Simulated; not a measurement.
# Which axis? Three views of C

C in the orthorhombic space group Fmmm; a = 2.462 Å, b = 4.264 Å and c = 7.410 Å. This is the relaxed structure, by PBEsol.

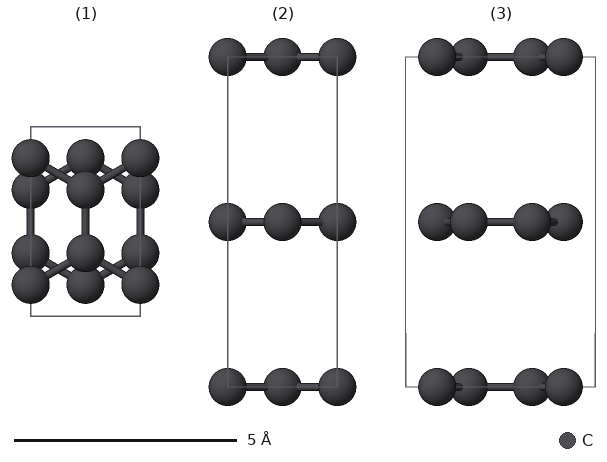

**Panel (1) looks down which axis?** Down c: its outline is spanned by a and b (2.46 by 4.26 Å), which the scale bar confirms.

**Panel (2) looks down which axis?** Down b: its outline is spanned by a and c (2.46 by 7.41 Å), which the scale bar confirms.

**Panel (3) looks down which axis?** Down a: its outline is spanned by b and c (4.26 by 7.41 Å), which the scale bar confirms.

Atoms that lie behind one another merge in such a view: the 18 balls drawn show at 12 places down a, 9 places down b and 12 places down c.

Whether C takes this structure at room conditions isn't tested here.

The underlying crystal structure is not the ambient form of C, or its cell was measured under non-ambient conditions.

Measured cost: 40 s on 4 threads of Intel Xeon at 2.50GHz (Skylake/Cascade Lake), shared host (cell relaxation, PBEsol, C, 2 atoms, k-mesh 14×14×14, cutoff 1115.7 eV).
